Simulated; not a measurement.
# LiTaF6 (R-3): H_i (6-fold void), q = 0, part 2 of 2

One charge state (0) of a hydrogen interstitial in LiTaF6 (R-3), run in a cell of 64 host atoms with 1 H put in.

Plane-wave PAW DFT, PBEsol; relaxation and single points of a defect supercell.

So far: Starting point; Relaxation, PBEsol.

## Step 3: Single point on the relaxed structure

Level of this step: plane-wave PAW DFT, PBEsol; single point of a neutral defect supercell on the structure relaxed with PBEsol.

This run also reports how far each state near the gap is spread, and the spin density at the nuclei.

File q0_M1.point/input.yaml:

```yaml
crystal:
  checkpoint: "../q0_M1.relax.run"
  host: checkpoint
basis:
  ecutwfc: 420
  xc_grid: 2
hamiltonian:
  xc: pbesol
kpoints:
  mp_grid: { grid: [1, 1, 1], shift: [0.25, 0.25, 0.25] }
magnetization:
  spin_polarized: true
  initial_magnetization: 1
  spin_locking: { lock_magnetization: hard }
scf:
  occupations: { method: fixed }
  max_iter: 100
output:
  forces: true
  eigenvalues: true
  charged_corrections:
    epsilon: 2.05
    static_epsilon: 6.02
    defect_position: [0.403011, 0.403011, 0.403011]
  eigenstates: { localisation: true }
  populations: true
  efg: {}
checkpoint:
  read: "../q0_M1.relax.run"
  write: "../q0_M1.point.run"
  compress: false
  write_wavefunctions: false
  write_every: 100000
```

Run with:

```console
dft run input.yaml --threads 4 --pin off --max-ram 6594MiB --backend cpu --events-out ev --progress --plain --runs-dir out
```

Numbers of over 12 decimals in the logs are rounded to 6 here.

Output:

```text
[...]
crystal.checkpoint: the structure is that of <dir>, a `relax` run, at its step 6: its result, under pbesol at a charge of 0 e; 65 atoms read, 0 with a starting moment; crystal.structure_sha256 for this input is
Ta: output.efg is read without spin–orbit coupling, which moves field gradients at and beside such atoms by some per cent and up to a factor of two; PAW files take it under magnetization.noncollinear and magnetization.spin_orbit
[...]
Crystal: 65 atoms, lattice volume = 974.976 Å³
Basis set: ecut = 420 eV, 19063 PW (Γ), exchange–correlation on 150×150×150 points (8 copies of the dense FFT grid, shifted against one another)
Bands: 298, of which v1, the nominal top of the filled ones, is band 233 counted from 1 (232 counted from 0)
Symmetry: 1 space group operations
[...]
k-points: 1
[...]
Stability of the state it starts from, as read at its close in the collinear treatment: not read negative (Ritz values of 1 − χ₀K, real part plus size of imaginary part, from 0.93 to 1.0, by its mixing steps under no symmetry); [...]
Starting moments: Σ|m| = 1 μB on 65 of 65 sites; this step starts from the density that it was given
[...]
SCF iter   1: F=—  HF=-118584.273045 eV  |F-HF|=—  |Δ(HF+E_count)|=         —  Δρ=1.25e-6 (↑1.25e-6 ↓1.18e-6)  dr2=4.05e-8  dr2_m=5.19e-10  M=1.000 μB ∫|m|=1.015 μB  β_m=0.30  ethr=2.75e-11  ⟨swp⟩=3.5  Hψ=965  notcnv=0
[...]
SCF iter   2: F=-118584.273045 eV  HF=-118584.273045 eV  |F-HF|=1.06e-8  |Δ(HF+E_count)|=  8.44e-10  Δρ=4.53e-7 (↑4.53e-7 ↓4.20e-7)  dr2=7.22e-9  dr2_m=2.95e-10  M=1.000 μB ∫|m|=1.015 μB  ethr=8.70e-12  ⟨swp⟩=3.5  Hψ=1250  notcnv=0
SCF 1 converged in 2 iterations: F = -118584.273045 eV  dr2 = 7.22e-9
[...]
SCF converged after 2 iterations
[...]
Magnetization: 1.0000 μB (233.0000 up, 232.0000 down)
Absolute magnetization: 1.0156 μB (∫|ρ↑−ρ↓|, with the PAW one-centre terms)
[...]
Per-site moments (μB) at R_I (Å): [(-2.917802653341956e-5, 0.836821), (6.059932810916151e-6, 0.786248), (0.00394908, 0.786583), [... 62 left out ...]
Free energy (F): -118584.273045 eV
[...]
Internal energy: -118584.273045 eV  (E = F + TS)
E sigma→0 (E₀):  -118584.273045 eV
Fermi energy:    1.598925 (↑ 1.598925, ↓ -0.953750) eV
[...]
--- Forces (eV/Å), atoms counted from 1 ---
  atom   1  Li     0.00042431    -0.00013216     0.00075848
  atom   2  Ta     0.00031788     0.00010179    -0.00059565
  [... 10 atoms left out ...]
  atom  13  F     -0.00017954    -0.00030295    -0.00090554
  atom  14  F      0.00040862     0.00026311     0.00066987
  [... 4 atoms left out ...]
  atom  19  F     -0.00072057     0.00010813    -0.00091392
  [... 3 atoms left out ...]
  atom  23  F     -0.00071573    -0.00058886     0.00108817
  atom  24  F      0.00019856     0.00026007     0.00017504
  [... 11 atoms left out ...]
  atom  36  F      0.00064079     0.00013717    -0.00129991
  [... 1 atom left out ...]
  atom  38  F      0.00058743    -0.00076446     0.00103306
  [... 1 atom left out ...]
  atom  40  F     -0.00004743     0.00048492     0.00067966
  [... 17 atoms left out ...]
  atom  58  Ta    -0.00101759    -0.00018799    -0.00288505
  [... 6 atoms left out ...]
  atom  65  H     -0.00087094     0.00008820    -0.00224352
  max |Σ_I F_I| component: 6.55e-6 eV/Å
--- PAW observables at the nuclei: V_zz in 10²¹ V/m², potentials from the cell's mean, atoms counted from 1 ---
  [... 24 lines on atoms farther from the defect left out ...]
  atom  13  F  V_zz =    +5.124415   η = 0.0148   by run symmetry: allowed
            electrostatic potential = -733.426840 V   contact ρ = 3109.873986 e/Å³   contact ρ_s (e/Å³): all electrons +0.055657, valence +0.066446
  atom  14  F  V_zz =    +5.129098   η = 0.0166   by run symmetry: allowed
[...]
atom  19  F  V_zz =    +5.125148   η = 0.0147   by run symmetry: allowed
[...]
atom  23  F  V_zz =    +5.126962   η = 0.0163   by run symmetry: allowed
[...]
atom  24  F  V_zz =    +5.123327   η = 0.0167   by run symmetry: allowed
[...]
atom  36  F  V_zz =    +5.123336   η = 0.0152   by run symmetry: allowed
[...]
atom  38  F  V_zz =    +5.124622   η = 0.0168   by run symmetry: allowed
[...]
atom  40  F  V_zz =    +5.127680   η = 0.0169   by run symmetry: allowed
[...]
atom  58  Ta V_zz =    +0.418419   η = 0.0521   by run symmetry: allowed
[...]
atom  65  H  V_zz =    +0.000768   η = 0.5906   by run symmetry: allowed
[...]
--- Band table (eV) ---
[...]
--- Löwdin populations: 65 sites ---
  site symbol       q [e]    m [muB]
     0     Li      2.2443     0.0031
     1     Ta     10.9214     0.0000
  [... 10 atoms left out ...]
    12      F      7.4361     0.0030
    13      F      7.4362     0.0031
  [... 4 atoms left out ...]
    18      F      7.4362     0.0030
  [... 3 atoms left out ...]
    22      F      7.4362     0.0031
    23      F      7.4362     0.0027
  [... 11 atoms left out ...]
    35      F      7.4362     0.0029
  [... 1 atom left out ...]
    37      F      7.4362     0.0028
  [... 1 atom left out ...]
    39      F      7.4362     0.0032
  [... 17 atoms left out ...]
    57     Ta     10.9243     0.0012
  [... 6 atoms left out ...]
    64      H      0.9882     0.9448
  spilling = 0.003779 (of n_electrons = 465.000000)
```

Run time: 30 s. Hardware: 4 threads of Arm Neoverse V2, shared host; peak memory 2.9 GiB.

States next to the filling edge at the first k-point, on the run's own zero (eigenstates.tsv). The participation number counts the atoms that a state is spread over, of 65; bands count from 0.

| spin | band | energy (eV) | occupation | participation | largest share on | share |
| --- | --- | --- | --- | --- | --- | --- |
| down | 226 | -0.965 | 1.00 | 38.8 | F28 | 0.04 |
| down | 227 | -0.965 | 1.00 | 41.4 | F43 | 0.04 |
| down | 228 | -0.964 | 1.00 | 30.9 | F48 | 0.04 |
| down | 229 | -0.964 | 1.00 | 37.4 | F35 | 0.04 |
| down | 230 | -0.964 | 1.00 | 38.7 | F54 | 0.04 |
| down | 231 | -0.954 | 1.00 | 48.4 | F27 | 0.02 |
| down | 232 | 5.426 | 0.00 | 19.4 | Ta58 | 0.09 |
| down | 233 | 5.438 | 0.00 | 19.3 | Ta50 | 0.08 |
| down | 234 | 5.438 | 0.00 | 19.3 | Ta26 | 0.08 |
| down | 235 | 5.451 | 0.00 | 14.8 | Ta58 | 0.13 |
| down | 236 | 5.456 | 0.00 | 19.2 | Ta58 | 0.08 |
| up | 227 | -0.967 | 1.00 | 38.4 | F43 | 0.04 |
| up | 228 | -0.967 | 1.00 | 32.6 | F8 | 0.05 |
| up | 229 | -0.967 | 1.00 | 41.2 | F6 | 0.04 |
| up | 230 | -0.965 | 1.00 | 47.8 | F30 | 0.03 |
| up | 231 | -0.956 | 1.00 | 48.3 | F30 | 0.02 |
| up | 232 | 1.599 | 1.00 | 1.4 | H65 | 0.84 |
| up | 233 | 5.425 | 0.00 | 19.4 | Ta58 | 0.09 |
| up | 234 | 5.437 | 0.00 | 19.3 | Ta50 | 0.08 |
| up | 235 | 5.437 | 0.00 | 19.3 | Ta26 | 0.08 |
| up | 236 | 5.450 | 0.00 | 15.5 | Ta58 | 0.12 |
| up | 237 | 5.455 | 0.00 | 19.2 | Ta58 | 0.08 |

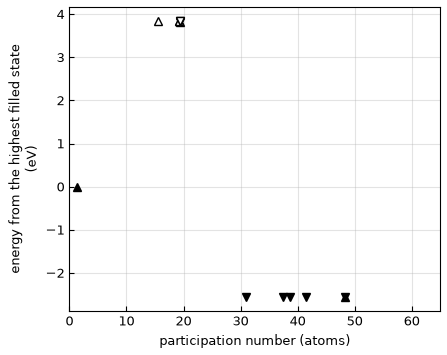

States next to the filling edge at the first k-point: energy against spread. Filled marks are occupied, open marks empty; triangles up and down are the spins.

Under PBEsol at one point at (¼, ¼, ¼), the highest filled state is spin up, spread over 1 of 65 atoms, and the lowest empty one, 3.83 eV above it, is spin up, spread over 19 of 65 atoms.

Löwdin populations of the atoms near the centre, and their excess over far atoms of the same element, which can also hold differences between inequivalent host sites (the log counts sites from 0):

| atom | distance from the centre (Å) | electrons | excess |
| --- | --- | --- | --- |
| H65 | 0.75 | 0.988 | - |
| F19 | 2.21 | 7.436 | 0.000 |
| F13 | 2.21 | 7.436 | 0.000 |
| F36 | 2.22 | 7.436 | 0.000 |
| Ta58 | 2.66 | 10.924 | 0.003 |
| F40 | 2.88 | 7.436 | 0.000 |
| F23 | 2.88 | 7.436 | 0.000 |
| F14 | 2.89 | 7.436 | 0.000 |

The largest moments in the atoms' spheres: H65 0.83, F40 0.00, F23 0.00, F14 0.00, F13 0.00, F19 0.00 μB.

Isotropic hyperfine couplings from the contact spin densities (Fermi contact term with core polarisation, no dipolar part), the largest:

| atom | isotope | distance from the centre (Å) | contact spin density (e/Å³) | A (MHz) |
| --- | --- | --- | --- | --- |
| H65 | 1H | 0.75 | 2.13 | 1408.3 |
| F40 | 19F | 2.88 | 0.0607 | 37.9 |
| F23 | 19F | 2.88 | 0.0594 | 37.0 |
| F14 | 19F | 2.89 | 0.0592 | 36.9 |
| F13 | 19F | 2.21 | 0.0557 | 34.7 |
| F19 | 19F | 2.21 | 0.0551 | 34.3 |
| F4 | 19F | 3.43 | 0.0544 | 33.9 |
| F3 | 19F | 3.43 | 0.0541 | 33.8 |
| F36 | 19F | 2.22 | 0.0531 | 33.1 |
| F5 | 19F | 3.44 | 0.0527 | 32.9 |

## Step 4: A twin run

The first relaxation is repeated from undisplaced atoms, with a change in its input.

File q0_M1.try1/input.yaml:

```yaml
crystal:
  lattice:
    - [2.78168807, 1.60600837, 4.54669953]
    - [-2.78168807, 1.60600837, 4.54669953]
    - [0.0, -3.21201669, 4.54669955]
  atoms:
    - { symbol: Li, position: [0.5, 0.5, 0.5] }
    - { symbol: Ta, position: [0.0, 0.0, 0.0] }
    - { symbol: F, position: [0.75164076, 0.24222292, 0.76398312] }
    - { symbol: F, position: [0.24222292, 0.76398312, 0.75164076] }
    - { symbol: F, position: [0.76398312, 0.75164076, 0.24222292] }
    - { symbol: F, position: [0.24835924, 0.75777708, 0.23601688] }
    - { symbol: F, position: [0.75777708, 0.23601688, 0.24835924] }
    - { symbol: F, position: [0.23601688, 0.24835924, 0.75777708] }
  supercell: [2, 2, 2]
  defects:
    - { interstitial: { symbol: H, position: [0.403011, 0.403011, 0.403011] } }
basis:
  ecutwfc: 420
  xc_grid: 2
hamiltonian:
  xc: pbesol
kpoints:
  mp_grid: { grid: [1, 1, 1], shift: [0.25, 0.25, 0.25] }
magnetization:
  spin_polarized: true
  initial_magnetization: 1
  spin_locking: { lock_magnetization: hard }
scf:
  occupations: { method: fermi_dirac, width: 0.01 }
  max_iter: 100
output:
  forces: true
  charged_corrections:
    epsilon: 2.05
    static_epsilon: 6.02
    defect_position: [0.403011, 0.403011, 0.403011]
relax:
  f_tol: 0.02
  max_steps: 40
  escape_saddle: false
```

Output:

```text
[...]
Crystal: 65 atoms, lattice volume = 974.976 Å³
Basis set: ecut = 420 eV, 19063 PW (Γ), exchange–correlation on 150×150×150 points (8 copies of the dense FFT grid, shifted against one another)
Bands: 298, of which v1, the nominal top of the filled ones, is band 233 counted from 1 (232 counted from 0)
Symmetry: 3 space group operations
[...]
k-points: 1
[...]
Starting moments: Σ|m| = 1 μB on 65 of 65 sites
[...]
SCF iter   1: F=—  HF=-118565.618503 eV  |F-HF|=—  |Δ(HF+E_count)|=         —  Δρ=3.94e-2 (↑3.94e-2 ↓3.83e-2)  dr2=7.96e1  dr2_m=3.96e-1  M=1.000 μB ∫|m|=1.046 μB  β_m=0.30  ethr=3.10e-3  ⟨swp⟩=6.0  Hψ=2202  notcnv=0  defer=14
[...]
SCF iter  11: F=-118584.084541 eV  HF=-118584.084541 eV  |F-HF|=9.15e-9  |Δ(HF+E_count)|=   1.17e-7  Δρ=1.78e-6 (↑1.78e-6 ↓1.52e-6)  dr2=1.39e-7  dr2_m=7.87e-10  M=1.000 μB ∫|m|=1.026 μB  ethr=7.67e-10  ⟨swp⟩=1.0  Hψ=1581  notcnv=0
SCF 1 converged in 11 iterations: F = -118584.084541 eV  dr2 = 1.39e-7
[...]
relax step   1: F+E_penalty+E_count = -118584.08454111 eV  Δ(F+E_penalty+E_count) = +0.000e0 eV  max|allowed force component| = 6.254e-1 eV/Å  Δτ_max = 0.0000 Å  (11 SCF iters, dr2 threshold 1.00e-5 eV, accepted)
[...]
relax step   2: F+E_penalty+E_count = -118584.19488487 eV  Δ(F+E_penalty+E_count) = -1.103e-1 eV  max|allowed force component| = 3.279e-1 eV/Å  Δτ_max = 0.1979 Å  (6 SCF iters, dr2 threshold 2.44e-5 eV, accepted)
[...]
relax step   5: F+E_penalty+E_count = -118584.27255345 eV  Δ(F+E_penalty+E_count) = -4.560e-3 eV  max|allowed force component| = 1.707e-2 eV/Å  Δτ_max = 0.1108 Å  (7 SCF iters, dr2 threshold 5.64e-7 eV, accepted)
[...]
relax step   7: F+E_penalty+E_count = -118584.27300399 eV  Δ(F+E_penalty+E_count) = -4.502e-4 eV  max|allowed force component| = 3.729e-3 eV/Å  Δτ_max = 0.0430 Å  (7 SCF iters, accepted)
NSCF: frozen V_eff on 1 k-points
[...]
SCF converged after 7 iterations
[...]
Magnetization: 1.0000 μB (233.0000 up, 232.0000 down)
Absolute magnetization: 1.0156 μB (∫|ρ↑−ρ↓|, with the PAW one-centre terms)
[...]
Per-site moments (μB) at R_I (Å): [(-2.9494496911349923e-5, 0.837160), (6.083262265929196e-6, 0.786258), (0.00396188, 0.786614), [... 62 left out ...]
Free energy (F): -118584.273004 eV
[...]
Internal energy: -118584.273004 eV  (E = F + TS)
E sigma→0 (E₀):  -118584.273004 eV
Fermi energy:    3.506027 (↑ 3.509338, ↓ 2.237773) eV
[...]
--- Forces (eV/Å), atoms counted from 1 ---
  atom   1  Li     0.00000000    -0.00000000    -0.00006153
  atom   2  Ta     0.00000000     0.00000000     0.00016001
  [... 10 atoms left out ...]
  atom  13  F     -0.00043236     0.00137338     0.00102592
  atom  14  F     -0.00082064     0.00024731    -0.00098103
  [... 4 atoms left out ...]
  atom  19  F      0.00140556    -0.00031226     0.00102592
  [... 3 atoms left out ...]
  atom  23  F      0.00062449     0.00058704    -0.00098103
  atom  24  F      0.00054911    -0.00089750    -0.00145357
  [... 11 atoms left out ...]
  atom  36  F     -0.00097320    -0.00106112     0.00102592
  [... 1 atom left out ...]
  atom  38  F     -0.00105181    -0.00002680    -0.00145357
  [... 1 atom left out ...]
  atom  40  F      0.00019615    -0.00083435    -0.00098103
  [... 17 atoms left out ...]
  atom  58  Ta     0.00000000     0.00000000     0.00373107
  [... 6 atoms left out ...]
  atom  65  H      0.00000000    -0.00000000    -0.00120295
  max |Σ_I F_I| component: 1.17e-4 eV/Å
--- Band table (eV) ---
[...]
--- Relaxed structure (7 steps of the walk, 7 accepted, 0 SCFs on fresh bases) ---
  F+E_penalty+E_count = -118584.27300399 eV   max|allowed force component| = 3.729e-3 eV/Å
  atoms:
    - { symbol: Li, position: [0.250443, 0.250443, 0.250443] }
    - { symbol: Ta, position: [0.000414, 0.000414, 0.000414] }
    [... 10 atoms left out ...]
    - { symbol: F, position: [0.382419, 0.376741, 0.622398] }
    - { symbol: F, position: [0.122744, 0.379496, 0.619972] }
    [... 4 atoms left out ...]
    - { symbol: F, position: [0.376741, 0.622398, 0.382419] }
    [... 3 atoms left out ...]
    - { symbol: F, position: [0.379496, 0.619972, 0.122744] }
    - { symbol: F, position: [0.117689, 0.624865, 0.379756] }
    [... 11 atoms left out ...]
    - { symbol: F, position: [0.622398, 0.382419, 0.376741] }
    [... 1 atom left out ...]
    - { symbol: F, position: [0.624865, 0.379756, 0.117689] }
    [... 1 atom left out ...]
    - { symbol: F, position: [0.619972, 0.122744, 0.379496] }
    [... 17 atoms left out ...]
    - { symbol: Ta, position: [0.500713, 0.500713, 0.500713] }
    [... 6 atoms left out ...]
    - { symbol: H, position: [0.375552, 0.375552, 0.375552] }
```

It took 3.6 min on 4 threads; peak memory 3 GiB; 14 min of CPU time.

The change under test: symmetric start. Keys that steer the run, such as step limits, occupations and the start, can differ too, as the input shows.

Relaxation path:

| step | energy less that of the first step (eV) | largest force component (eV/Å) |
| --- | --- | --- |
| 1 | 0.0000 | 0.6254 |
| 2 | -0.1103 | 0.3279 |
| 3 | -0.1606 | 0.1674 |
| 4 | -0.1835 | 0.0631 |
| 5 | -0.1880 | 0.0171 |
| 6 | -0.1880 | 0.0171 |
| 7 | -0.1885 | 0.0037 |

Forces are held to the 3 operations that the run works with; a distortion that breaks them can't arise in this run.

The atoms that moved most (Å):

| atom | dx | dy | dz | length |
| --- | --- | --- | --- | --- |
| H65 | 0.000 | 0.000 | -0.749 | 0.749 |
| F19 | -0.002 | 0.004 | 0.024 | 0.024 |
| F36 | 0.005 | 0.000 | 0.024 | 0.024 |
| F13 | -0.003 | -0.004 | 0.024 | 0.024 |
| F40 | 0.019 | -0.002 | 0.010 | 0.022 |
| F23 | -0.008 | 0.017 | 0.010 | 0.022 |
| F14 | -0.011 | -0.015 | 0.010 | 0.022 |
| F56 | 0.003 | -0.001 | 0.020 | 0.020 |

With the change (symmetric start) the relaxation ends 0.000 eV above the first, level with it.

## Step 5: Summary of results

| Property | Result |
| --- | --- |
| charge | 0 |
| total moment | 1.00 μB, locked in the input |
| energy gained in the first finished relaxation of this state as set up | 1.33 eV, from the start as set up |
| largest displacement from the places given at the start | 0.75 Å |
| neighbours of H65 | F 2.77, F 2.77, F 2.77, F 2.79, F 2.79, F 2.80, F 2.80, F 2.80, F 2.81, F 2.81, F 2.82, F 2.82 Å |
| highest filled state at the first k-point | spin up, spread over 1 of 65 atoms |
| lowest empty state at the first k-point | 3.83 eV above it, spin up, spread over 19 of 65 atoms |
| largest moment in an atom's sphere | 0.83 μB on H65 |
| largest contact hyperfine coupling | 1408 MHz (1H, H65) |

**Reading.** At charge 0 the cell relaxes by 1.33 eV from its start (a figure that depends in part on that start) in its first finished relaxation; after the last one (PBEsol) atoms stand up to 0.75 Å from the places given at the start; at the first k-point the highest filled state is spread over 1 of 65 atoms and the lowest empty one lies 3.83 eV above it. The energy fell by 1.334 eV from the randomly displaced start; against the sites as typed, H65 ends farthest off, by 0.75 Å, once the mean shift is taken out. H65 ends 0.75 Å from where it was put, so the defect's name tells the start alone. With the change (symmetric start) the relaxation ends 0.000 eV above the first, level with it. What this leaves open: one k-point off the zone centre stands for the whole zone; PBEsol makes the gap too small and tends to spread out bound carriers; spin–orbit coupling, which can matter with heavy atoms, is left out.

[Logs are printed without paths, hosts, clocks, repeated set-up lines and the standing remarks that a program may print on its own settings, such as how far it seeks lower states.]

[Hosts, paths, dates, database ids (printed as entryN), source tags and the programs' standing remarks are cut or masked in the printed files.]

[A defect's name tells the site on which it was built; relaxed atoms can leave that site.]

[For some hosts the program warned that the k-mesh of the response run may be too coarse for force constants and the static dielectric constant; such warnings are not shown here.]
